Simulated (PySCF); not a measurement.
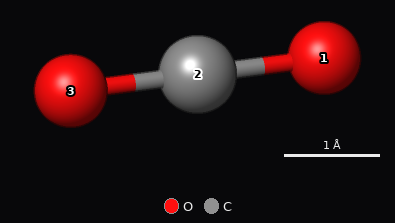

*The input geometry (ball-and-stick view, seen at an oblique angle; atoms are numbered from 1 in the order of the input).*

Bond lengths as drawn: C–O 1.41 Å.

Geometry relaxation, with input and output: CO2 (part 1 of 3)

The run: geometry relaxation of CO2. Method and program: PBE0/def2-TZVP, RKS (PySCF 2.14.0).

Figures and captions count atoms from 1; the log counts them from 0 in places.

Output
```
PySCF version 2.14.0

[INPUT] num. atoms = 3
[INPUT] num. electrons = 22
[INPUT] charge = 0
[INPUT] spin (= nelec alpha-beta = 2S) = 0
[INPUT] symmetry False subgroup None
[INPUT] Mole.unit = angstrom
[INPUT] Symbol           X                Y                Z      unit          X                Y                Z       unit  Magmom
[INPUT]  1 O      0.000000000000   0.000000000000  -1.405001000000 AA    0.000000000000   0.000000000000  -2.655067094740 Bohr   0.0
[INPUT]  2 C      0.000000000000   0.000000000000   0.000000000000 AA    0.000000000000   0.000000000000   0.000000000000 Bohr   0.0
[INPUT]  3 O      0.000000000000   0.000000000000   1.405001000000 AA    0.000000000000   0.000000000000   2.655067094740 Bohr   0.0

nuclear repulsion = 48.2097044754844
number of shells = 33
number of NR pGTOs = 138
number of NR cGTOs = 93
basis = def2-tzvp
ecp = {}
Create scanner for <class 'pyscf.grad.rks.Gradients'>
Create scanner for <class 'pyscf.dft.rks.RKS'>

#|     Arguments passed to driver run_optimizer():      |#
customengine              <pyscf.geomopt.geometric_solver.PySCFEngine object>
maxiter                   100
----------------------------------------------------------
Custom engine selected.
Bonds will be generated from interatomic distances less than 1.20 times sum of covalent radii
9 internal coordinates being used (instead of 9 Cartesians)
Internal coordinate system (atoms numbered from 1):
Distance 1-2
Distance 2-3
LinearAngleX 1-2-3
LinearAngleY 1-2-3
Translation-X 1-3
Translation-Y 1-3
Translation-Z 1-3
Rotation-A 1-3
Rotation-B 1-3
Rotation-C 1-3
<class 'geometric.internal.Distance'> : 2
<class 'geometric.internal.LinearAngle'> : 2
<class 'geometric.internal.TranslationX'> : 1
<class 'geometric.internal.TranslationY'> : 1
<class 'geometric.internal.TranslationZ'> : 1
<class 'geometric.internal.RotationA'> : 1
<class 'geometric.internal.RotationB'> : 1
<class 'geometric.internal.RotationC'> : 1
> ===== Optimization Info: ====
> Job type: Energy minimization
> Maximum number of optimization cycles: 100
> Initial / maximum trust radius (Angstrom): 0.100 / 0.300
> Convergence Criteria:
> Will converge when all 5 criteria are reached:
>  |Delta-E| < 1.00e-06
>  RMS-Grad  < 3.00e-04
>  Max-Grad  < 4.50e-04
>  RMS-Disp  < 1.20e-03
>  Max-Disp  < 1.80e-03
> === End Optimization Info ===

Geometry optimization cycle 1
Cartesian coordinates (Angstrom)
 Atom        New coordinates             dX        dY        dZ
   O   0.000000   0.000000  -1.405001    0.000000  0.000000  0.000000
   C   0.000000   0.000000   0.000000    0.000000  0.000000  0.000000
   O   0.000000   0.000000   1.405001    0.000000  0.000000  0.000000

WARN: Mole.unit (angstrom) is changed to Bohr

New geometry
   1 O      0.000000000000   0.000000000000  -1.405001000000 AA    0.000000000000   0.000000000000  -2.655067094740 Bohr
   2 C      0.000000000000   0.000000000000   0.000000000000 AA    0.000000000000   0.000000000000   0.000000000000 Bohr
   3 O      0.000000000000   0.000000000000   1.405001000000 AA    0.000000000000   0.000000000000   2.655067094740 Bohr

******** <class 'pyscf.scf.hf.RKS_Scanner'> ********
method = RKS_Scanner
initial guess = minao
damping factor = 0
level_shift factor = 0
DIIS = <class 'pyscf.scf.diis.CDIIS'>
diis_start_cycle = 1
diis_space = 8
diis_damp = 0
SCF conv_tol = 1e-09
SCF conv_tol_grad = None
SCF max_cycles = 100
direct_scf = True
direct_scf_tol = 1e-13
XC library pyscf.dft.libxc version 7.0.0
    S. Lehtola, C. Steigemann, M. J.T. Oliveira, and M. A.L. Marques.,  SoftwareX 7, 1–5 (2018)
XC functionals = pbe0
radial grids:
    Treutler-Ahlrichs [JCP 102, 346 (1995); DOI:10.1063/1.469408] (M4) radial grids

becke partition: Becke, JCP 88, 2547 (1988); DOI:10.1063/1.454033
pruning grids: <function nwchem_prune>
grids dens level: 3
symmetrized grids: False
atomic radii adjust function: <function treutler_atomic_radii_adjust>
small_rho_cutoff = 0
Set gradient conv threshold to 3.16228e-05
Initial guess from minao.
tot grids = 42288
init E= -188.195810790729
  HOMO = -0.391645357677247  LUMO = -0.0889045315516483  gap/eV = 8.23800
cycle= 1 E= -188.042098890161  delta_E= 0.154  |g|=  1.1  |ddm|= 1.53
  HOMO = -0.280888026710041  LUMO = -0.129168344255415  gap/eV = 4.12850
cycle= 2 E= -186.323263363556  delta_E= 1.72  |g|= 3.14  |ddm|= 1.76
  HOMO = -0.374857842996273  LUMO = -0.098727683356782  gap/eV = 7.51388
cycle= 3 E= -188.311675547761  delta_E= -1.99  |g|= 0.141  |ddm|= 1.26
  HOMO = -0.387187929474908  LUMO = -0.102602731999663  gap/eV = 7.74396
cycle= 4 E= -188.314767025406  delta_E= -0.00309  |g|= 0.0366  |ddm|= 0.0639
  HOMO = -0.383178651746622  LUMO = -0.0954613996298232  gap/eV = 7.82919
cycle= 5 E= -188.315054522816  delta_E= -0.000287  |g|= 0.00998  |ddm|= 0.0179
  HOMO = -0.383930345137769  LUMO = -0.0957257261590403  gap/eV = 7.84245
cycle= 6 E= -188.315070835433  delta_E= -1.63e-05  |g|= 0.00285  |ddm|= 0.00291
  HOMO = -0.383887552950054  LUMO = -0.0955129550315958  gap/eV = 7.84707
cycle= 7 E= -188.315072500709  delta_E= -1.67e-06  |g|= 0.000243  |ddm|= 0.00127
  HOMO = -0.383900308180775  LUMO = -0.095510620876884  gap/eV = 7.84748
cycle= 8 E= -188.315072511844  delta_E= -1.11e-08  |g|= 2.39e-06  |ddm|= 0.000105
  HOMO = -0.38390039142537  LUMO = -0.0955107396112711  gap/eV = 7.84748
cycle= 9 E= -188.315072511847  delta_E= -3.92e-12  |g|= 3.72e-07  |ddm|= 3.43e-06
  HOMO = -0.38390039943231  LUMO = -0.0955107013478824  gap/eV = 7.84748
Extra cycle  E= -188.315072511847  delta_E= 2.56e-13  |g|= 5.32e-07  |ddm|= 4.43e-07
converged SCF energy = -188.315072511847

******** <class 'pyscf.grad.rhf.Gradients_Scanner'> for <class 'pyscf.scf.hf.RKS_Scanner'> ********
unit = Eh/Bohr
grid_response = False
--------------- RKS_Scanner gradients ---------------
         x                y                z
0 O     0.0000000000     0.0000000000    -0.2414189257
1 C    -0.0000000000     0.0000000000     0.0000000001
2 O     0.0000000000     0.0000000000     0.2414189257
----------------------------------------------
cycle 1: E = -188.315072512  dE = -188.315  norm(grad) = 0.341418
Step    0 : Gradient = 1.971e-01/2.414e-01 (rms/max) Energy = -188.3150725118
Hessian Eigenvalues: 5.00000e-02 5.00000e-02 5.00000e-02 ... 2.50000e-01 4.48017e-01 4.48017e-01

Geometry optimization cycle 2
Cartesian coordinates (Angstrom)
 Atom        New coordinates             dX        dY        dZ
   O  -0.000000  -0.000000  -1.282527   -0.000000 -0.000000  0.122474
   C  -0.000000  -0.000000  -0.000000   -0.000000 -0.000000 -0.000000
   O  -0.000000  -0.000000   1.282527   -0.000000 -0.000000 -0.122474
New geometry
   1 O     -0.000000000000  -0.000000000000  -1.282526512851 AA   -0.000000000000  -0.000000000000  -2.423623856781 Bohr
   2 C     -0.000000000000  -0.000000000000  -0.000000000013 AA   -0.000000000000  -0.000000000000  -0.000000000024 Bohr
   3 O     -0.000000000000  -0.000000000000   1.282526512863 AA   -0.000000000000  -0.000000000000   2.423623856805 Bohr

******** <class 'pyscf.scf.hf.RKS_Scanner'> ********
method = RKS_Scanner
initial guess = minao
damping factor = 0
level_shift factor = 0
DIIS = <class 'pyscf.scf.diis.CDIIS'>
diis_start_cycle = 1
diis_space = 8
diis_damp = 0
SCF conv_tol = 1e-09
SCF conv_tol_grad = None
SCF max_cycles = 100
direct_scf = True
direct_scf_tol = 1e-13
XC library pyscf.dft.libxc version 7.0.0
    S. Lehtola, C. Steigemann, M. J.T. Oliveira, and M. A.L. Marques.,  SoftwareX 7, 1–5 (2018)
XC functionals = pbe0
radial grids:
    Treutler-Ahlrichs [JCP 102, 346 (1995); DOI:10.1063/1.469408] (M4) radial grids

becke partition: Becke, JCP 88, 2547 (1988); DOI:10.1063/1.454033
pruning grids: <function nwchem_prune>
grids dens level: 3
symmetrized grids: False
atomic radii adjust function: <function treutler_atomic_radii_adjust>
small_rho_cutoff = 0
Set gradient conv threshold to 3.16228e-05
tot grids = 42288
init E= -188.681771730182
  HOMO = -0.290081812298708  LUMO = 0.0730401282701895  gap/eV = 9.88105
cycle= 1 E= -188.401897133645  delta_E= 0.28  |g|= 0.249  |ddm|= 0.295
  HOMO = -0.399498821556586  LUMO = -0.0772564779386745  gap/eV = 8.76866
cycle= 2 E= -188.380286120217  delta_E= 0.0216  |g|= 0.432  |ddm|= 0.359
  HOMO = -0.403991084679325  LUMO = -0.0507126807450267  gap/eV = 9.61320
cycle= 3 E= -188.41507666712  delta_E= -0.0348  |g|= 0.0888  |ddm|= 0.205
  HOMO = -0.388849254432403  LUMO = -0.0389978282033877  gap/eV = 9.51994
cycle= 4 E= -188.416327733003  delta_E= -0.00125  |g|= 0.00339  |ddm|= 0.0377
  HOMO = -0.38845789496653  LUMO = -0.0386284262375079  gap/eV = 9.51934
cycle= 5 E= -188.416329643301  delta_E= -1.91e-06  |g|= 0.000891  |ddm|= 0.0028
  HOMO = -0.388289412455463  LUMO = -0.0383743590849184  gap/eV = 9.52167
cycle= 6 E= -188.416329817654  delta_E= -1.74e-07  |g|= 0.00011  |ddm|= 0.000608
  HOMO = -0.388320063260183  LUMO = -0.0384108328821676  gap/eV = 9.52152
cycle= 7 E= -188.416329820562  delta_E= -2.91e-09  |g|= 1.14e-05  |ddm|= 8.18e-05
  HOMO = -0.388321082947797  LUMO = -0.0384114709161605  gap/eV = 9.52153
cycle= 8 E= -188.416329820588  delta_E= -2.62e-11  |g|= 4.02e-07  |ddm|= 8.53e-06
  HOMO = -0.388321094516628  LUMO = -0.0384114252793003  gap/eV = 9.52153
Extra cycle  E= -188.416329820589  delta_E= -7.96e-13  |g|= 7.35e-07  |ddm|= 5.07e-07
converged SCF energy = -188.416329820589

******** <class 'pyscf.grad.rhf.Gradients_Scanner'> for <class 'pyscf.scf.hf.RKS_Scanner'> ********
unit = Eh/Bohr
grid_response = False
--------------- RKS_Scanner gradients ---------------
         x                y                z
0 O    -0.0000000000    -0.0000000000    -0.1827935191
1 C     0.0000000000    -0.0000000000    -0.0000000508
2 O    -0.0000000000     0.0000000000     0.1827935700
----------------------------------------------
cycle 2: E = -188.416329821  dE = -0.101257  norm(grad) = 0.258509
Step    1 : Displace = 1.000e-01/1.225e-01 (rms/max) Trust = 1.000e-01 (=) Grad = 1.493e-01/1.828e-01 (rms/max) E (change) = -188.4163298206 (-1.013e-01) Quality = 1.154
Hessian Eigenvalues: 5.00000e-02 5.00000e-02 5.00000e-02 ... 2.50000e-01 2.53303e-01 4.48017e-01

Geometry optimization cycle 3
Cartesian coordinates (Angstrom)
 Atom        New coordinates             dX        dY        dZ
   O   0.000000   0.000000  -1.109321    0.000000  0.000000  0.173205
   C   0.000000   0.000000   0.000000    0.000000  0.000000  0.000000
   O  -0.000000   0.000000   1.109321    0.000000  0.000000 -0.173205
New geometry
   1 O      0.000000000000   0.000000000000  -1.109321446464 AA    0.000000000000   0.000000000000  -2.096313717923 Bohr
   2 C      0.000000000000   0.000000000000   0.000000028740 AA    0.000000000000   0.000000000000   0.000000054310 Bohr
   3 O     -0.000000000000   0.000000000000   1.109321417725 AA   -0.000000000000   0.000000000000   2.096313663615 Bohr

******** <class 'pyscf.scf.hf.RKS_Scanner'> ********
method = RKS_Scanner
initial guess = minao
damping factor = 0
level_shift factor = 0
DIIS = <class 'pyscf.scf.diis.CDIIS'>
diis_start_cycle = 1
diis_space = 8
diis_damp = 0
SCF conv_tol = 1e-09
SCF conv_tol_grad = None
SCF max_cycles = 100
direct_scf = True
direct_scf_tol = 1e-13
XC library pyscf.dft.libxc version 7.0.0
    S. Lehtola, C. Steigemann, M. J.T. Oliveira, and M. A.L. Marques.,  SoftwareX 7, 1–5 (2018)
XC functionals = pbe0
radial grids:
    Treutler-Ahlrichs [JCP 102, 346 (1995); DOI:10.1063/1.469408] (M4) radial grids

becke partition: Becke, JCP 88, 2547 (1988); DOI:10.1063/1.454033
pruning grids: <function nwchem_prune>
grids dens level: 3
symmetrized grids: False
atomic radii adjust function: <function treutler_atomic_radii_adjust>
small_rho_cutoff = 0
Set gradient conv threshold to 3.16228e-05
tot grids = 42288
init E= -188.891888256475
  HOMO = -0.248676574716239  LUMO = 0.154824457962661  gap/eV = 10.97982
cycle= 1 E= -188.436333724602  delta_E= 0.456  |g|= 0.299  |ddm|= 0.421
  HOMO = -0.418874753321632  LUMO = 0.0150726885498401  gap/eV = 11.80831
cycle= 2 E= -188.435803573198  delta_E= 0.00053  |g|= 0.336  |ddm|= 0.419
  HOMO = -0.407748756084344  LUMO = 0.0340407474638944  gap/eV = 12.02170
cycle= 3 E= -188.455160694293  delta_E= -0.0194  |g|= 0.0743  |ddm|= 0.17
  HOMO = -0.394365540300714  LUMO = 0.0383606747032808  gap/eV = 11.77508
cycle= 4 E= -188.455987371556  delta_E= -0.000827  |g|= 0.00666  |ddm|= 0.0323
  HOMO = -0.394350426135756  LUMO = 0.0388671846061577  gap/eV = 11.78845
cycle= 5 E= -188.455993699664  delta_E= -6.33e-06  |g|= 0.00069  |ddm|= 0.00365
  HOMO = -0.394125073192194  LUMO = 0.0389901498132232  gap/eV = 11.78567
cycle= 6 E= -188.455993791995  delta_E= -9.23e-08  |g|= 8.04e-05  |ddm|= 0.000576
  HOMO = -0.394148060803722  LUMO = 0.038979964555331  gap/eV = 11.78601
cycle= 7 E= -188.45599379332  delta_E= -1.32e-09  |g|= 8.06e-06  |ddm|= 5.53e-05
  HOMO = -0.394149378269321  LUMO = 0.0389794472335439  gap/eV = 11.78604
cycle= 8 E= -188.45599379333  delta_E= -1.05e-11  |g|= 2.27e-06  |ddm|= 5.55e-06
  HOMO = -0.394149347708396  LUMO = 0.0389794415450879  gap/eV = 11.78603
Extra cycle  E= -188.455993793327  delta_E= 3.33e-12  |g|= 5e-06  |ddm|= 3.02e-06
converged SCF energy = -188.455993793327

******** <class 'pyscf.grad.rhf.Gradients_Scanner'> for <class 'pyscf.scf.hf.RKS_Scanner'> ********
unit = Eh/Bohr
grid_response = False
--------------- RKS_Scanner gradients ---------------
         x                y                z
0 O    -0.0000000000     0.0000000000     0.1244184204
1 C     0.0000000000     0.0000000000     0.0000019415
2 O     0.0000000000     0.0000000000    -0.1244203620
----------------------------------------------
cycle 3: E = -188.455993793  dE = -0.039664  norm(grad) = 0.175956
Step    2 : Displace = 1.414e-01/1.732e-01 (rms/max) Trust = 1.414e-01 (+) Grad = 1.016e-01/1.244e-01 (rms/max) E (change) = -188.4559937933 (-3.966e-02) Quality = 0.429
Hessian Eigenvalues: 5.00000e-02 5.00000e-02 5.00000e-02 ... 2.50000e-01 4.48017e-01 9.38599e-01

Geometry optimization cycle 4
Cartesian coordinates (Angstrom)
 Atom        New coordinates             dX        dY        dZ
   O  -0.000000  -0.000000  -1.179468   -0.000000 -0.000000 -0.070147
   C  -0.000000  -0.000000  -0.000000   -0.000000 -0.000000 -0.000000
   O   0.000000  -0.000000   1.179469    0.000000 -0.000000  0.070147
New geometry
   1 O     -0.000000000000  -0.000000000000  -1.179468233128 AA   -0.000000000000  -0.000000000000  -2.228871933236 Bohr
   2 C     -0.000000000000  -0.000000000000  -0.000000429543 AA   -0.000000000000  -0.000000000000  -0.000000811719 Bohr
   3 O      0.000000000000  -0.000000000000   1.179468662935 AA    0.000000000000  -0.000000000000   2.228872745454 Bohr

******** <class 'pyscf.scf.hf.RKS_Scanner'> ********
method = RKS_Scanner
initial guess = minao
damping factor = 0
level_shift factor = 0
DIIS = <class 'pyscf.scf.diis.CDIIS'>
diis_start_cycle = 1
diis_space = 8
diis_damp = 0
SCF conv_tol = 1e-09
SCF conv_tol_grad = None
SCF max_cycles = 100
direct_scf = True
direct_scf_tol = 1e-13
XC library pyscf.dft.libxc version 7.0.0
    S. Lehtola, C. Steigemann, M. J.T. Oliveira, and M. A.L. Marques.,  SoftwareX 7, 1–5 (2018)
XC functionals = pbe0
radial grids:
    Treutler-Ahlrichs [JCP 102, 346 (1995); DOI:10.1063/1.469408] (M4) radial grids

becke partition: Becke, JCP 88, 2547 (1988); DOI:10.1063/1.454033
pruning grids: <function nwchem_prune>
grids dens level: 3
symmetrized grids: False
atomic radii adjust function: <function treutler_atomic_radii_adjust>
small_rho_cutoff = 0
Set gradient conv threshold to 3.16228e-05
tot grids = 42288
init E= -188.317777067861
  HOMO = -0.452399715706441  LUMO = -0.0385496455480632  gap/eV = 11.26143
cycle= 1 E= -188.462175843959  delta_E= -0.144  |g|= 0.103  |ddm|= 0.178
  HOMO = -0.38156267106069  LUMO = 0.0340303361827013  gap/eV = 11.30886
cycle= 2 E= -188.462521588681  delta_E= -0.000346  |g|= 0.101  |ddm|= 0.142
  HOMO = -0.387424689919914  LUMO = 0.0260202119202345  gap/eV = 11.25041
cycle= 3 E= -188.46430708011  delta_E= -0.00179  |g|= 0.0361  |ddm|= 0.0599
  HOMO = -0.392047153138186  LUMO = 0.0237994079897915  gap/eV = 11.31576
cycle= 4 E= -188.464513996011  delta_E= -0.000207  |g|= 0.0028  |ddm|= 0.0145
  HOMO = -0.391858312682284  LUMO = 0.0239641403080778  gap/eV = 11.31511
cycle= 5 E= -188.464515101533  delta_E= -1.11e-06  |g|= 0.000297  |ddm|= 0.00153
  HOMO = -0.391958564416567  LUMO = 0.0238494847164422  gap/eV = 11.31471
cycle= 6 E= -188.464515120258  delta_E= -1.87e-08  |g|= 4.62e-05  |ddm|= 0.000241
  HOMO = -0.391950525148139  LUMO = 0.0238584713636003  gap/eV = 11.31474
cycle= 7 E= -188.464515119872  delta_E= 3.86e-10  |g|= 6.74e-05  |ddm|= 4.81e-05
  HOMO = -0.391949734368817  LUMO = 0.0238592487508526  gap/eV = 11.31474
cycle= 8 E= -188.464515120699  delta_E= -8.28e-10  |g|= 3.99e-06  |ddm|= 2.91e-05
  HOMO = -0.391948812092872  LUMO = 0.0238596054984387  gap/eV = 11.31472
Extra cycle  E= -188.464515120692  delta_E= 6.88e-12  |g|= 7.43e-06  |ddm|= 4.75e-06
converged SCF energy = -188.464515120692

******** <class 'pyscf.grad.rhf.Gradients_Scanner'> for <class 'pyscf.scf.hf.RKS_Scanner'> ********
unit = Eh/Bohr
grid_response = False
--------------- RKS_Scanner gradients ---------------
         x                y                z
0 O     0.0000000000     0.0000000000    -0.0466331983
1 C     0.0000000000    -0.0000000000    -0.0000036833
2 O     0.0000000000    -0.0000000000     0.0466368817
----------------------------------------------
cycle 4: E = -188.464515121  dE = -0.00852133  norm(grad) = 0.0659519
Step    3 : Displace = 5.727e-02/7.015e-02 (rms/max) Trust = 1.414e-01 (=) Grad = 3.808e-02/4.664e-02 (rms/max) E (change) = -188.4645151207 (-8.521e-03) Quality = 0.517
Hessian Eigenvalues: 5.00000e-02 5.00000e-02 5.00000e-02 ... 2.50000e-01 4.48017e-01 1.29041e+00

Geometry optimization cycle 5
Cartesian coordinates (Angstrom)
 Atom        New coordinates             dX        dY        dZ
   O  -0.000000  -0.000000  -1.160344   -0.000000 -0.000000  0.019124
   C  -0.000000   0.000000   0.000001   -0.000000  0.000000  0.000001
   O   0.000000   0.000000   1.160344   -0.000000  0.000000 -0.019125
New geometry
   1 O     -0.000000000000  -0.000000000000  -1.160344345003 AA   -0.000000000000  -0.000000000000  -2.192733022243 Bohr
   2 C     -0.000000000000   0.000000000000   0.000000541805 AA   -0.000000000000   0.000000000000   0.000001023864 Bohr
   3 O      0.000000000000   0.000000000000   1.160343803347 AA    0.000000000000   0.000000000000   2.192731998662 Bohr

******** <class 'pyscf.scf.hf.RKS_Scanner'> ********
method = RKS_Scanner
initial guess = minao
damping factor = 0
level_shift factor = 0
DIIS = <class 'pyscf.scf.diis.CDIIS'>
diis_start_cycle = 1
diis_space = 8
diis_damp = 0
SCF conv_tol = 1e-09
SCF conv_tol_grad = None
SCF max_cycles = 100
direct_scf = True
direct_scf_tol = 1e-13
XC library pyscf.dft.libxc version 7.0.0
    S. Lehtola, C. Steigemann, M. J.T. Oliveira, and M. A.L. Marques.,  SoftwareX 7, 1–5 (2018)
XC functionals = pbe0
radial grids:
    Treutler-Ahlrichs [JCP 102, 346 (1995); DOI:10.1063/1.469408] (M4) radial grids
```

Cost: the PySCF run behind this (3 atoms in its input) took 80 s (wall time) on one thread of Intel Xeon 6975P-C (Granite Rapids). The host was shared with other jobs, which can slow a run.
